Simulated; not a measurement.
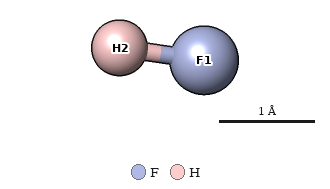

The structure as given in the input (ball-and-stick view, seen at a tilt; atoms are numbered from 1 in the order of the input). Bond lengths as drawn: F–H 0.92 Å.

**Geometry relaxation of HF**

- system: HF
- method: RKS PBE0-D4/def2-TZVP

Figures and captions count atoms from 1; the log counts them from 0 in places.

## Log
```
Functional definition: PBE0
  name "PBE0"
  cite "Adamo & Barone, J. Chem. Phys. 110, 6158 (1999) doi:10.1063/1.478522"
  cite "Perdew, Burke & Ernzerhof, Phys. Rev. Lett. 77, 3865 (1996) doi:10.1103/PhysRevLett.77.3865"
  parent pbe
  parameter a = 0.25
  parameter kappa = 0.804
  parameter beta = 0.06672455060314922
  exchange = (1 - a)*pbe_x(kappa = kappa, mu = beta*pi^2/3) + a*exact_x
  correlation = pbe_c(beta = beta)
200 factors; their error is unknown
mean field evaluation 1: about -2730.4222 eV, gradient 3.2e1 eV
mean field evaluation 2: about -2729.1597 eV, gradient 4.5e1 eV
mean field evaluation 4: about -2731.7888 eV, gradient 1.2e-1 eV
mean field evaluation 8: about -2731.8015 eV, gradient 1.2e-2 eV
mean field -2731.80149446 eV, -100.3918532397 hartree, gradient 6.9e-6 eV, S^2 0.000000; 0 other end points of the search recorded, 0 dependent functions left out
the calculation of the forces begins
reference -2731.80150293 eV, -100.3918535512 hartree; 5, 5 occupied and 32, 32 virtual orbitals, 200 factors
relax step   1: F+E_penalty+E_count = -2731.80300861 eV  Δ(F+E_penalty+E_count) = +0.000e0 eV  max|allowed force component| = 1.430e-1 eV/Å  Δτ_max = 0.0000 Å  (21 SCF iters, accepted)
these checks for a lower state are left out or cut short: starts, cluster_reference, orbital_swaps, neighbouring_geometries, increment
200 factors; their error is unknown
mean field evaluation 16: about -2731.7890 eV, gradient 7.1e-5 eV
mean field -2731.80169158 eV, -100.3918604840 hartree, gradient 2.5e-5 eV, S^2 0.000000; 0 other end points of the search recorded, 0 dependent functions left out
the calculation of the forces begins
reference -2731.80170003 eV, -100.3918607943 hartree; 5, 5 occupied and 32, 32 virtual orbitals, 200 factors
relax step   2: F+E_penalty+E_count = -2731.80320505 eV  Δ(F+E_penalty+E_count) = -1.964e-4 eV  max|allowed force component| = 2.879e-2 eV/Å  Δτ_max = 0.0010 Å  (25 SCF iters, accepted)
these checks for a lower state are left out or cut short: starts, cluster_reference, orbital_swaps, neighbouring_geometries, increment
200 factors; their error is unknown
mean field -2731.80169997 eV, -100.3918607921 hartree, gradient 2.5e-5 eV, S^2 0.000000; 0 other end points of the search recorded, 0 dependent functions left out
the calculation of the forces begins
reference -2731.80170841 eV, -100.3918611022 hartree; 5, 5 occupied and 32, 32 virtual orbitals, 200 factors
relax step   3: F+E_penalty+E_count = -2731.80321326 eV  Δ(F+E_penalty+E_count) = -8.213e-6 eV  max|allowed force component| = 1.936e-4 eV/Å  Δτ_max = 0.0003 Å  (24 SCF iters, accepted)
200 factors; their error is unknown
mean field evaluation 32: about -2731.7890 eV, gradient 2.0e-5 eV
```

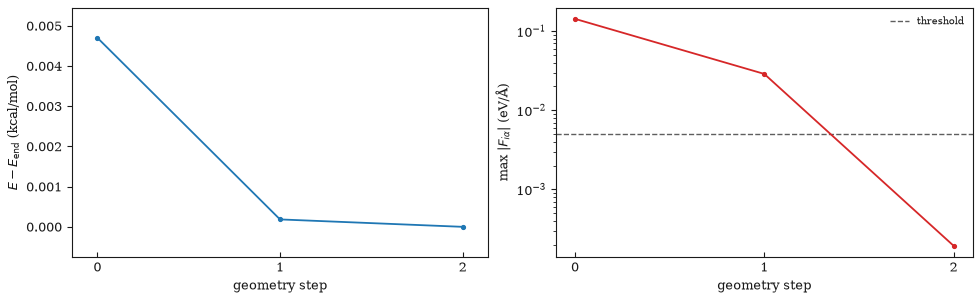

Progress of the relaxation, step by step (the first geometry is step 0 here and step 1 in the log). No atom moves by more than 0.005 Å after the best rigid fit. Over 2 geometry steps the energy falls by next to nothing (0.0 kcal/mol). Largest force component: 0.14 eV/Å at the start, 0.00019 eV/Å at the end.

```
mean field -2731.80169997 eV, -100.3918607921 hartree, gradient 2.5e-5 eV, S^2 0.000000; 1 other end points of the search recorded, 0 dependent functions left out
the calculation of the forces begins
reference -2731.80170841 eV, -100.3918611022 hartree; 5, 5 occupied and 32, 32 virtual orbitals, 200 factors
Total energy: -2731.80322170 eV, -100.3919167147 hartree
Atom 0 at    -0.678201     0.627542     2.103666 Å, force    -0.000194    -0.000077    -0.000039 eV/Å
Atom 1 at     0.161716     0.962199     2.274061 Å, force     0.000194     0.000077     0.000039 eV/Å
Dipole moment:     0.365913     0.145794     0.074234 e Å
```

## Trajectory as extended XYZ (Å, eV, eV/Å), 3 frames, from step=1 to step=3
```
2
Properties=species:S:1:pos:R:3:forces:R:3 step=1 energy=-2731.80301
F    -0.6794    0.6271    2.1034    0.1430   0.0570   0.0290
H     0.1629    0.9627    2.2743   -0.1430  -0.0570  -0.0290
2
Properties=species:S:1:pos:R:3:forces:R:3 step=2 energy=-2731.80321
F    -0.6784    0.6274    2.1036    0.0288   0.0115   0.0058
H     0.1620    0.9623    2.2741   -0.0288  -0.0115  -0.0058
2
Properties=species:S:1:pos:R:3:forces:R:3 step=3 energy=-2731.80321
F    -0.6782    0.6275    2.1037   -0.0002  -0.0001   0.0000
H     0.1617    0.9622    2.2741    0.0002   0.0001   0.0000
```

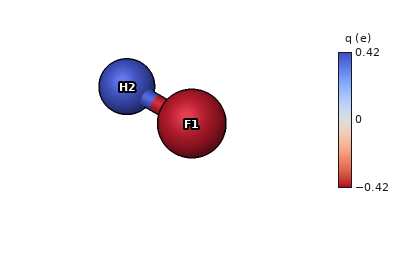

Mulliken charges, as the colour of each atom (ball-and-stick view, seen at an oblique angle; atoms are numbered from 1 in the order of the input; Mulliken charges depend strongly on the basis). By element: F −0.40 and H +0.40 e.

This output came from the following input.

## Input file
```yaml
crystal:
  periodic: [false, false, false]
  atoms:
    - {symbol: F, position_ang: [-0.679392, 0.627068, 2.103424]}
    - {symbol: H, position_ang: [0.162907, 0.962673, 2.274303]}
basis:
  gaussian: {orbitals: def2-TZVP}
hamiltonian: {xc: pbe0, dispersion: d4}
relax: {f_tol: 0.005, max_steps: 200}
```

Run as:
```bash
dft run in.yaml --threads 8 --pin off --events-out ev --progress --plain --max-ram 19148MiB
```

## Key numbers

```tsv
quantity	value
outcome	converged
total energy	−2731.8032 eV
mean-field energy	−2731.8017 eV
dispersion energy	−0.0015 eV
SCF solution under orbital rotations	stable
largest force (length of the vector) at the end	under 0.001 eV/Å
dipole moment	1.93 D
hardware	8 threads of Oxide Virtual Turin-like, 27 GiB of memory available, shared host
wall time	1.3 s (CPU time 3.2 s)
peak memory	0.51 GiB
```
